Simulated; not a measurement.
# AlP (F-43m): Mg_Al, q = 0

One charge state (0) of a substitutional impurity in AlP (F-43m), run in a cell of 64 host atoms with 1 Al taken out and 1 Mg put in.

Main program and level: unnamed code; plane-wave PAW DFT, LDA; relaxation and single points of a defect supercell.

## 1. Set-up

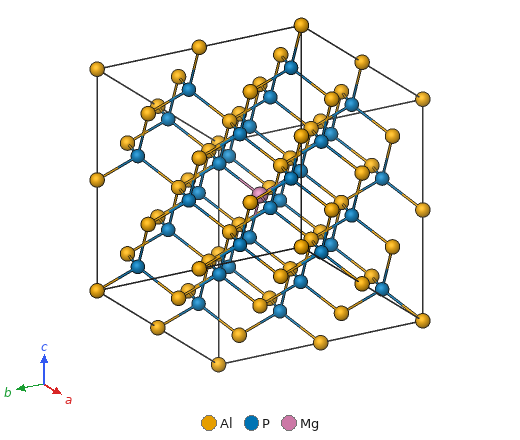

The starting structure, seen from a free direction (aluminium orange, phosphorus blue, magnesium pink). Bonds to atoms that aren't drawn are left out. Some periodic images of atoms are drawn too.

The cell holds 64 atoms: 31 Al, 32 P and 1 Mg. Its edges and angles: a = 10.868 Å, b = 10.868 Å, c = 10.868 Å, α = 90.0°, β = 90.0°, γ = 90.0°. It derives from AlP (space group F-43m). Nearest the centre at fractional (0.500, 0.500, 0.500): Mg57 at 0.00 Å, P8 at 2.35 Å, P46 at 2.35 Å, P31 at 2.35 Å, P53 at 2.35 Å, Al58 at 3.84 Å, Al60 at 3.84 Å, Al59 at 3.84 Å.

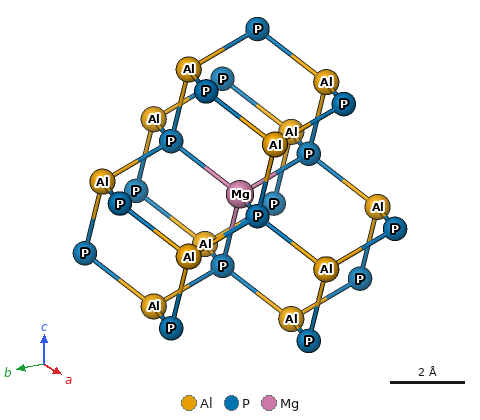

The atoms within 5 Å of the centre.

Coordinates:

```xyz
64
Lattice="10.8676 0.0000 0.0000 0.0000 0.0000 -10.8676 0.0000 10.8676 0.0000" Properties=species:S:1:pos:R:3 pbc="T T T"
Al    0.0000    0.0000    0.0000
Al    0.0000    2.7169   -2.7169
Al    2.7169    2.7169    0.0000
Al    2.7169    0.0000   -2.7169
P     1.3585    4.0754   -1.3585
P     1.3585    1.3585   -4.0754
P     4.0754    1.3585   -1.3585
P     4.0754    4.0754   -4.0754
Al    0.0000    5.4338    0.0000
Al    0.0000    8.1507   -2.7169
Al    2.7169    8.1507    0.0000
Al    2.7169    5.4338   -2.7169
P     1.3585    9.5092   -1.3585
P     1.3585    6.7923   -4.0754
P     4.0754    6.7923   -1.3585
P     4.0754    9.5092   -4.0754
Al    0.0000    0.0000   -5.4338
Al    0.0000    2.7169   -8.1507
Al    2.7169    2.7169   -5.4338
Al    2.7169    0.0000   -8.1507
P     1.3585    4.0754   -6.7923
P     1.3585    1.3585   -9.5092
P     4.0754    1.3585   -6.7923
P     4.0754    4.0754   -9.5092
Al    0.0000    5.4338   -5.4338
Al    0.0000    8.1507   -8.1507
Al    2.7169    8.1507   -5.4338
Al    2.7169    5.4338   -8.1507
P     1.3585    9.5092   -6.7923
P     1.3585    6.7923   -9.5092
P     4.0754    6.7923   -6.7923
P     4.0754    9.5092   -9.5092
Al    5.4338    0.0000    0.0000
Al    5.4338    2.7169   -2.7169
Al    8.1507    2.7169    0.0000
Al    8.1507    0.0000   -2.7169
P     6.7923    4.0754   -1.3585
P     6.7923    1.3585   -4.0754
P     9.5092    1.3585   -1.3585
P     9.5092    4.0754   -4.0754
Al    5.4338    5.4338    0.0000
Al    5.4338    8.1507   -2.7169
Al    8.1507    8.1507    0.0000
Al    8.1507    5.4338   -2.7169
P     6.7923    9.5092   -1.3585
P     6.7923    6.7923   -4.0754
P     9.5092    6.7923   -1.3585
P     9.5092    9.5092   -4.0754
Al    5.4338    0.0000   -5.4338
Al    5.4338    2.7169   -8.1507
Al    8.1507    2.7169   -5.4338
Al    8.1507    0.0000   -8.1507
P     6.7923    4.0754   -6.7923
P     6.7923    1.3585   -9.5092
P     9.5092    1.3585   -6.7923
P     9.5092    4.0754   -9.5092
Mg    5.4338    5.4338   -5.4338
Al    5.4338    8.1507   -8.1507
Al    8.1507    8.1507   -5.4338
Al    8.1507    5.4338   -8.1507
P     6.7923    9.5092   -6.7923
P     6.7923    6.7923   -9.5092
P     9.5092    6.7923   -6.7923
P     9.5092    9.5092   -9.5092
```

Known beforehand: the electronic dielectric constant, 8.31, and the static one, 10.54, computed on the host (DFPT, PBEsol, on the r2SCAN cell), and a cell off the functional's own equilibrium shifts the ionic part.

The cell's shortest repeat is 10.9 Å.

The total moment is held at 1 μB.

## 2. Relaxing the atoms, LDA

Random displacements of about 0.05 Å break the site symmetry at the start, so that the relaxation can reach a distorted minimum if there is one. Forces are taken at the zone centre alone. The electron count is odd, so at least one spin is unpaired; this run locks the moment at 1 μB.

File q0_M1.relax_smeared/input.yaml:

```yaml
crystal:
  lattice:
    - [5.43381788, 0.0, 0.0]
    - [0.0, 0.0, -5.43381788]
    - [0.0, 5.43381788, 0.0]
  atoms:
    - { symbol: Al, position: [0.0, 0.0, 0.0] }
    - { symbol: Al, position: [0.0, 0.5, 0.5] }
    - { symbol: Al, position: [0.5, 0.0, 0.5] }
    - { symbol: Al, position: [0.5, 0.5, 0.0] }
    - { symbol: P, position: [0.25, 0.25, 0.75] }
    - { symbol: P, position: [0.25, 0.75, 0.25] }
    - { symbol: P, position: [0.75, 0.25, 0.25] }
    - { symbol: P, position: [0.75, 0.75, 0.75] }
  supercell: [2, 2, 2]
  defects: [{ substitution: { at: 56, symbol: Mg } }]
basis:
  ecutwfc: 420
  xc_grid: 2
hamiltonian:
  xc: lda
kpoints:
  mp_grid: { grid: [1, 1, 1] }
magnetization:
  spin_polarized: true
  initial_magnetization: 1
  spin_locking: { lock_magnetization: hard }
scf:
  occupations: { method: fermi_dirac, width: 0.01 }
  max_iter: 80
output:
  forces: true
  charged_corrections: { epsilon: 8.31, static_epsilon: 10.54 }
relax:
  f_tol: 0.01
  max_steps: 80
  random_displacement: { amplitude: 0.05, seed: 799 }
checkpoint:
  write: "../q0_M1.relax_smeared.run"
  compress: false
  write_wavefunctions: true
  write_every: 100000
```

Launch:

```bash
$ dft run input.yaml --threads 4 --pin off --max-ram 9420MiB --backend cpu --events-out ev --progress --plain --runs-dir out
```

Numbers of over 12 decimals in the logs are rounded to 6 here.

What it wrote:

```text
[... repeated set-up lines and file paths are left out, and long positions are rounded to six places ...]
Engine: dft, aarch64-unknown-linux-gnu
Pseudopotentials: kind: paw
Pseudopotential: Al, paw, valence charge 3, recommended cutoff 420 eV (normal), Al.paw
Pseudopotential: P, paw, valence charge 5, recommended cutoff 420 eV (normal), P.paw
Pseudopotential: Mg, paw, valence charge 10, recommended cutoff 420 eV (normal), Mg.paw
Functional definition: SPW92
  exchange = slater_x
  correlation = pw_c
Crystal: 64 atoms, lattice volume = 1283.528 Å³
Basis set: ecut = 420 eV, 25173 PW (Γ), exchange–correlation on 150×150×150 points (8 copies of the dense FFT grid, shifted against one another)
Bands: 196, of which v1, the nominal top of the filled ones, is band 132 counted from 1 (131 counted from 0)
Symmetry: 1 space group operations
k-points: 1
Non-local potential: Al, projectors of the file, l = 0: 2, l = 1: 2, l = 2: 1
Non-local potential: P, projectors of the file, l = 0: 2, l = 1: 2, l = 2: 2
Non-local potential: Mg, projectors of the file, l = 0: 3, l = 1: 2, l = 2: 1
PAW form: soft (Blöchl's): semilocal exchange-correlation on the pseudo side does not see the compensation charge
PAW frozen core: Al, regenerated for the run's functional, and the local potential with it (the file was generated under x = pbe(κ = 0.804, μ = 0.219515), c = pbe(β = 0.066725))
PAW frozen core: P, regenerated for the run's functional, and the local potential with it (the file was generated under x = pbe(κ = 0.804, μ = 0.219515), c = pbe(β = 0.066725))
PAW frozen core: Mg, regenerated for the run's functional, and the local potential with it (the file was generated under x = pbe(κ = 0.804, μ = 0.219515), c = pbe(β = 0.066725))
PAW one-centre angular grid: Al, 110 points (default); XC on 64 Gauss nodes
PAW one-centre angular grid: P, 110 points (default); XC on 64 Gauss nodes
PAW one-centre angular grid: Mg, 110 points (default); XC on 64 Gauss nodes
Initial density: superposition of atomic densities (chi_scale 0.1, normalization cell, long waves kept (reshape's long-wave potential 0.15 eV rms))
Starting moments: Σ|m| = 1 μB on 64 of 64 sites
Initial wavefunctions: pseudopotential atomic-orbital guess
Functional: x = slater, c = lda
SCF iter   1: F=—  HF=-41080.517526 eV  |F-HF|=—  |Δ(HF+E_count)|=         —  Δρ=2.49e-2 (↑2.49e-2 ↓2.44e-2)  dr2=4.86e1  dr2_m=4.45e-3  M=1.000 μB ∫|m|=1.001 μB  β_m=0.30  ethr=3.10e-3  ⟨swp⟩=8.0  Hψ=2156  notcnv=0  defer=86
preconditioner: auto → Resta (q_TF=auto, 2.095 Å⁻¹)  ε∞=4.5  [insulator: Δε(μ)=0.034 eV  Ē_g=8.873 eV  σ=0.010 eV  W_gap=0.69  n_scr=202 (ndim 8)  ℏωp=16.6 eV  f_vac=0.000  D(μ)=28.83/eV (n_scr^D=178)  ε∞_Penn≈4.5]
spin=Collinear: Resta preconditioning applied to the charge; magnetization (m = ρ↑ − ρ↓) channel mixes plain (no charge-response kernel on spin).
SCF iter   2: F=—  HF=-41070.983500 eV  |F-HF|=—  |Δ(HF+E_count)|=    9.53e0  Δρ=1.73e-2 (↑1.73e-2 ↓1.69e-2)  dr2=2.12e1  dr2_m=2.90e-3  M=1.000 μB ∫|m|=1.004 μB  β_m=0.59  ethr=3.10e-3  ⟨swp⟩=2.0  Hψ=656  notcnv=0  defer=116
SCF iter   3: F=—  HF=-41064.075470 eV  |F-HF|=—  |Δ(HF+E_count)|=    6.91e0  Δρ=3.12e-3 (↑3.00e-3 ↓3.12e-3)  dr2=4.58e-1  dr2_m=2.59e-3  M=1.000 μB ∫|m|=1.031 μB  β_m=0.75  ethr=3.10e-3  ⟨swp⟩=3.0  Hψ=556  notcnv=0  defer=116
SCF iter   4: F=—  HF=-41063.985215 eV  |F-HF|=—  |Δ(HF+E_count)|=   9.03e-2  Δρ=8.56e-4 (↑4.69e-4 ↓8.56e-4)  dr2=4.29e-2  dr2_m=1.28e-3  M=1.000 μB ∫|m|=1.030 μB  β_m=0.80  ethr=1.74e-4  ⟨swp⟩=2.0  Hψ=609  notcnv=0  defer=116
SCF iter   5: F=—  HF=-41063.987240 eV  |F-HF|=—  |Δ(HF+E_count)|=   2.02e-3  Δρ=6.04e-4 (↑2.34e-4 ↓6.04e-4)  dr2=2.03e-2  dr2_m=7.69e-4  M=1.000 μB ∫|m|=1.039 μB  β_m=0.71  ethr=1.63e-5  ⟨swp⟩=2.5  Hψ=504  notcnv=0  defer=116
SCF iter   6: F=—  HF=-41063.985668 eV  |F-HF|=—  |Δ(HF+E_count)|=   1.57e-3  Δρ=1.29e-4 (↑1.06e-4 ↓1.29e-4)  dr2=7.97e-4  dr2_m=1.46e-5  M=1.000 μB ∫|m|=1.035 μB  β_m=0.82  ethr=7.72e-6  ⟨swp⟩=2.0  Hψ=482  notcnv=0  defer=116
SCF iter   7: F=—  HF=-41063.985241 eV  |F-HF|=—  |Δ(HF+E_count)|=   4.26e-4  Δρ=5.86e-5 (↑3.08e-5 ↓5.86e-5)  dr2=2.39e-4  dr2_m=6.56e-6  M=1.000 μB ∫|m|=1.036 μB  β_m=0.78  ethr=3.03e-7  ⟨swp⟩=2.0  Hψ=516  notcnv=0  defer=116
SCF iter   8: F=—  HF=-41063.985233 eV  |F-HF|=—  |Δ(HF+E_count)|=   8.97e-6  Δρ=1.41e-5 (↑6.70e-6 ↓1.41e-5)  dr2=1.37e-5  dr2_m=4.10e-7  M=1.000 μB ∫|m|=1.035 μB  β_m=0.77  ethr=9.09e-8  ⟨swp⟩=2.0  Hψ=376  notcnv=0  defer=116
SCF iter   9: F=—  HF=-41063.985232 eV  |F-HF|=—  |Δ(HF+E_count)|=   2.47e-7  Δρ=3.31e-6 (↑2.55e-6 ↓3.31e-6)  dr2=6.01e-7  dr2_m=1.63e-8  M=1.000 μB ∫|m|=1.035 μB  β_m=0.82  ethr=9.51e-10  ⟨swp⟩=5.0  Hψ=1114  notcnv=0
SCF iter  10: F=-41063.985232 eV  HF=-41063.985232 eV  |F-HF|=3.52e-8  |Δ(HF+E_count)|=   2.43e-8  Δρ=8.29e-7 (↑7.04e-7 ↓8.29e-7)  dr2=7.03e-8  dr2_m=5.36e-10  M=1.000 μB ∫|m|=1.035 μB  ethr=2.29e-10  ⟨swp⟩=3.0  Hψ=803  notcnv=0
SCF 1 converged in 10 iterations: F = -41063.985232 eV  dr2 = 7.03e-8
  greatest PAW one-centre occupation: 1.001 electrons in one spin orbital (limit 2), on the Mg atom at site 56 (counted from 0), in its partial waves of l = 1
relax step   1: F+E_penalty+E_count = -41063.98523226 eV  Δ(F+E_penalty+E_count) = +0.000e0 eV  max|allowed force component| = 1.646e0 eV/Å  Δτ_max = 0.0000 Å  (10 SCF iters, dr2 threshold 2.50e-6 eV, accepted)
[... the SCF cycles and remarks between the steps are left out from here to the last step ...]
relax step   2: F+E_penalty+E_count = -41065.14888424 eV  Δ(F+E_penalty+E_count) = -1.164e0 eV  max|allowed force component| = 4.940e-1 eV/Å  Δτ_max = 0.1037 Å  (6 SCF iters, dr2 threshold 1.00e-4 eV, accepted)
relax step   3: F+E_penalty+E_count = -41065.30766377 eV  Δ(F+E_penalty+E_count) = -1.588e-1 eV  max|allowed force component| = 6.985e-2 eV/Å  Δτ_max = 0.0604 Å  (7 SCF iters, dr2 threshold 1.53e-5 eV, accepted)
relax step   4: F+E_penalty+E_count = -41065.30680697 eV  Δ(F+E_penalty+E_count) = +8.568e-4 eV  max|allowed force component| = 8.407e-2 eV/Å  Δτ_max = 0.0429 Å  (8 SCF iters, dr2 threshold 3.05e-7 eV, rejected (line search))
relax step   5: F+E_penalty+E_count = -41065.31152918 eV  Δ(F+E_penalty+E_count) = -3.865e-3 eV  max|allowed force component| = 1.106e-2 eV/Å  Δτ_max = 0.0122 Å  (8 SCF iters, accepted)
SCF iter   1: F=—  HF=-41065.312743 eV  |F-HF|=—  |Δ(HF+E_count)|=         —  Δρ=3.02e-4 (↑9.70e-5 ↓3.02e-4)  dr2=2.48e-3  dr2_m=2.42e-4  M=1.000 μB ∫|m|=1.020 μB  β_m=0.30  ethr=5.70e-6  ⟨swp⟩=5.5  Hψ=1092  notcnv=0  defer=116
SCF iter   2: F=—  HF=-41065.312496 eV  |F-HF|=—  |Δ(HF+E_count)|=   2.48e-4  Δρ=1.47e-4 (↑7.09e-5 ↓1.47e-4)  dr2=5.39e-4  dr2_m=5.56e-5  M=1.000 μB ∫|m|=1.020 μB  β_m=0.43  ethr=9.43e-7  ⟨swp⟩=2.0  Hψ=457  notcnv=0  defer=116
SCF iter   3: F=—  HF=-41065.312418 eV  |F-HF|=—  |Δ(HF+E_count)|=   7.76e-5  Δρ=4.37e-5 (↑3.24e-5 ↓4.37e-5)  dr2=5.39e-5  dr2_m=4.44e-6  M=1.000 μB ∫|m|=1.020 μB  β_m=0.62  ethr=2.05e-7  ⟨swp⟩=2.0  Hψ=455  notcnv=0  defer=116
SCF iter   4: F=—  HF=-41065.311810 eV  |F-HF|=—  |Δ(HF+E_count)|=   6.08e-4  Δρ=5.90e-6 (↑5.38e-6 ↓5.90e-6)  dr2=1.33e-6  dr2_m=9.72e-8  M=1.000 μB ∫|m|=1.020 μB  β_m=0.77  ethr=2.05e-8  ⟨swp⟩=3.0  Hψ=518  notcnv=0  defer=116
SCF iter   5: F=—  HF=-41065.311810 eV  |F-HF|=—  |Δ(HF+E_count)|=   2.03e-8  Δρ=1.73e-6 (↑1.04e-6 ↓1.73e-6)  dr2=1.80e-7  dr2_m=7.45e-9  M=1.000 μB ∫|m|=1.020 μB  β_m=0.76  ethr=5.06e-10  ⟨swp⟩=3.0  Hψ=553  notcnv=0  defer=116
SCF iter   6: F=-41065.311810 eV  HF=-41065.311810 eV  |F-HF|=1.58e-8  |Δ(HF+E_count)|=   1.74e-8  Δρ=7.34e-7 (↑4.13e-7 ↓7.34e-7)  dr2=2.72e-8  dr2_m=1.08e-9  M=1.000 μB ∫|m|=1.020 μB  ethr=3.80e-11  ⟨swp⟩=4.5  Hψ=1076  notcnv=0
SCF 6 converged in 6 iterations: F = -41065.311810 eV  dr2 = 2.72e-8
relax step   6: F+E_penalty+E_count = -41065.31180982 eV  Δ(F+E_penalty+E_count) = -2.806e-4 eV  max|allowed force component| = 4.865e-3 eV/Å  Δτ_max = 0.0089 Å  (6 SCF iters, accepted)
NSCF: frozen V_eff on 1 k-points
the band table was solved once a step of the walk had ended and its energy, with any forces and stress, was formed, with the checks that follow a solve (2361 applications of the Hamiltonian). They found nothing against the state; [...]
SCF converged after 6 iterations
Stability checked in part: among states of this total moment the steps that led to this state did not find it unstable. No probe was made; neither looks for a lower state of another moment (fixed_total_moment; see scf.lower_state_search)
Magnetization: 1.0000 μB (132.0000 up, 131.0000 down)
Absolute magnetization: 1.0201 μB (∫|ρ↑−ρ↓|, with the PAW one-centre terms)
Spin contamination: 0.0001 ħ² per cell (⟨S²⟩ above its minimum at these occupations)
Per-site moments (μB) at R_I (Å): [(0.00135413, 0.970615), (0.0012234, 0.969732), (0.00122302, 0.969782), [... 61 left out ...]
Free energy (F): -41065.311810 eV
Harris-Foulkes:  -41065.311810 eV  (|F-HF|=1.58e-8)
Internal energy: -41065.292746 eV  (E = F + TS)
E sigma→0 (E₀):  -41065.302278 eV
Entropy (-TS):   -0.019064 eV (-0.298 meV/atom)
Fermi energy:    5.128410 (↑ 5.770544, ↓ 5.128410) eV
--- Per-component energies (eV) ---
  E_band       = -208.622502
  E_kinetic    = 3093.963561
  E_local      = -4714.168833  (includes V_loc(G=0)·N_el)
  E_nonlocal   = 1580.714982
  E_hartree    = 1584.606084
  E_xc         = -3222.732768
  E_vxc        = -2914.677971  (∫ρ·V_xc dr)
  E_paw        = -31303.080745  (= ΣΔE_a)
  E_vpaw       = -423.666815  (= ΣTr[D̂ρ^β])
  E_aug_tail   = -0.000018  (compensation charges beyond the density's cutoff)
  E_ewald      = -8090.227948
  E_core_change = 5.632940  (= ΣΔE_core)
  E_smearing   = -0.019064  (= −TS)
  E_closure    = -0.000000  (closes the sum)
  Σ components = -41065.311810   (vs F -41065.311810, Δ=0.00e0)
--- Forces (eV/Å), atoms counted from 1 ---
  atom   1  Al    -0.00021378    -0.00070817     0.00136053
  atom   2  Al     0.00259625    -0.00115666     0.00103789
  [... 5 atoms left out ...]
  atom   8  P      0.00196509     0.00206089    -0.00190469
  [... 3 atoms left out ...]
  atom  12  Al     0.00088891    -0.00394452     0.00034895
  [... 6 atoms left out ...]
  atom  19  Al     0.00047614     0.00035915     0.00352384
  [... 7 atoms left out ...]
  atom  27  Al     0.00189277    -0.00126490    -0.00239393
  [... 3 atoms left out ...]
  atom  31  P      0.00203461    -0.00050977     0.00044782
  [... 10 atoms left out ...]
  atom  42  Al     0.00094631    -0.00170309    -0.00022296
  [... 1 atom left out ...]
  atom  44  Al    -0.00055182     0.00197748    -0.00078790
  [... 1 atom left out ...]
  atom  46  P     -0.00016562    -0.00038256    -0.00096462
  [... 6 atoms left out ...]
  atom  53  P     -0.00016650     0.00118944     0.00248323
  [... 3 atoms left out ...]
  atom  57  Mg     0.00048593    -0.00034112    -0.00215910
  [... 7 atoms left out ...]
  max |Σ_I F_I| component: 5.14e-5 eV/Å
--- Band table (eV) ---
  k-point 0 ↑: bands = ["-68.4940", "-35.9246", "-35.9240", "-35.9239", [... 188 left out ...] "10.9735", "10.9735", "10.9745", "10.9947"]
  k-point 0 ↓: bands = ["-68.4908", "-35.9204", "-35.9200", "-35.9199", [... 188 left out ...] "10.9849", "10.9849", "10.9856", "11.0033"]
--- Relaxed structure (6 steps of the walk, 5 accepted, 0 SCFs on fresh bases) ---
  F+E_penalty+E_count = -41065.31180982 eV   max|allowed force component| = 4.865e-3 eV/Å
  atoms:
    - { symbol: Al, position: [-9.41053407893696e-5, 0.000446, -7.684864444967315e-6] }
    - { symbol: Al, position: [-0.000341, 0.250650, 0.250214] }
    [... 5 atoms left out ...]
    - { symbol: P, position: [0.368597, 0.369162, 0.368684] }
    [... 3 atoms left out ...]
    - { symbol: Al, position: [0.249090, 0.249672, 0.498806] }
    [... 6 atoms left out ...]
    - { symbol: Al, position: [0.249092, 0.499264, 0.249186] }
    [... 7 atoms left out ...]
    - { symbol: Al, position: [0.249121, 0.501719, 0.750779] }
    [... 3 atoms left out ...]
    - { symbol: P, position: [0.368734, 0.631491, 0.631061] }
    [... 10 atoms left out ...]
    - { symbol: Al, position: [0.501191, 0.249706, 0.750800] }
    [... 1 atom left out ...]
    - { symbol: Al, position: [0.750661, 0.249697, 0.501308] }
    [... 1 atom left out ...]
    - { symbol: P, position: [0.630933, 0.369311, 0.631056] }
    [... 6 atoms left out ...]
    - { symbol: P, position: [0.630923, 0.631495, 0.368847] }
    [... 3 atoms left out ...]
    - { symbol: Mg, position: [0.499799, 0.500345, 0.499944] }
    [... 7 atoms left out ...]
```

Wall time 55 s (4 threads of Arm Neoverse V2, shared host); peak memory 1.6 GiB; 3.6 min of CPU time.

Step by step:

```csv
step,energy less that of the first step (eV),largest force component (eV/Å)
1,0.0000,1.6465
2,-1.1637,0.4940
3,-1.3224,0.0698
4,-1.3216,0.0841
5,-1.3263,0.0111
6,-1.3266,0.0049
```

Relaxation step 4 was tried and not accepted.

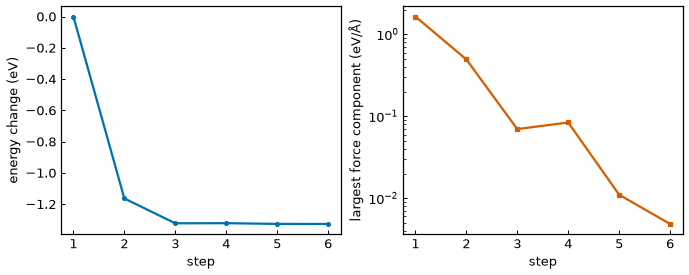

Energy and largest force along the relaxation.

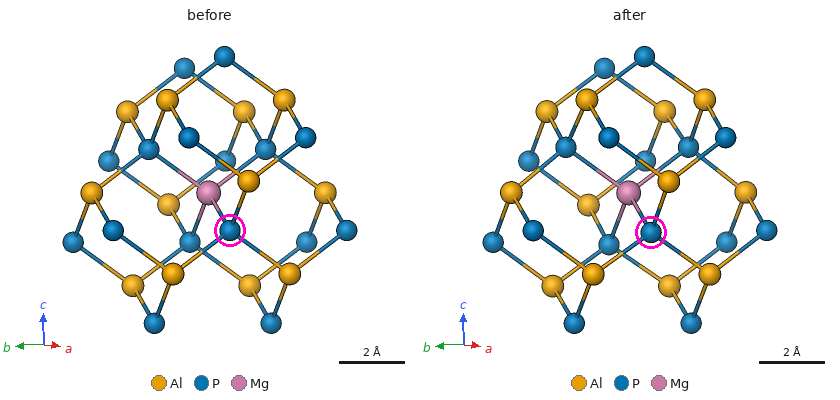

Before and after: the atoms that start within 5 Å of the centre. P8, which moves most, is ringed if it is among them.

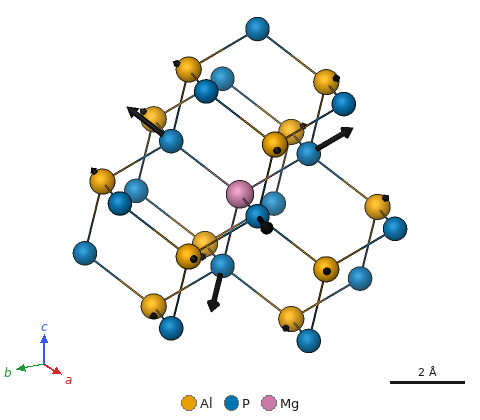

Displacements in the relaxation from the typed sites near the centre, exaggerated, the mean shift taken out; the longest in the cell stands for 0.12 Å.

The atoms that moved most (Å, from the sites as typed, ahead of the random displacement, the mean shift of all atoms taken out):

```csv
atom,dx,dy,dz,length
P8,-0.068,-0.068,0.068,0.118
P31,-0.067,0.066,-0.066,0.115
P46,0.066,0.066,0.067,0.115
P53,0.066,-0.067,-0.066,0.114
Al42,0.014,0.009,0.008,0.019
Al44,0.009,0.014,0.008,0.019
Al50,0.014,-0.008,-0.009,0.018
Al28,-0.008,0.014,-0.008,0.018
```

The largest force component ends at 0.0049 eV/Å, within the tolerance of 0.01 eV/Å. The energy fell by 1.33 eV, counted from the randomly displaced start.

Neighbours of Mg57 at the end:

```csv
atom,distance (Å)
P46,2.468
P31,2.468
P53,2.468
P8,2.470
Al12,3.853
Al34,3.853
Al19,3.854
Al42,3.854
Al44,3.854
Al27,3.854
Al28,3.854
Al51,3.854
Al59,3.854
Al50,3.855
Al58,3.855
Al60,3.855
```

[end of part 1 of 2]

[Logs are printed without paths, hosts, clocks, repeated set-up lines and the standing remarks that a program may print on its own settings, such as how far it seeks lower states.]

[Hosts, paths, dates, database ids (printed as entryN), source tags and the programs' standing remarks are cut or masked in the printed files.]

[A defect's name tells the site on which it was built; relaxed atoms can leave that site.]

[For some hosts the program warned that the k-mesh of the response run may be too coarse for force constants and the static dielectric constant; such warnings are not shown here.]
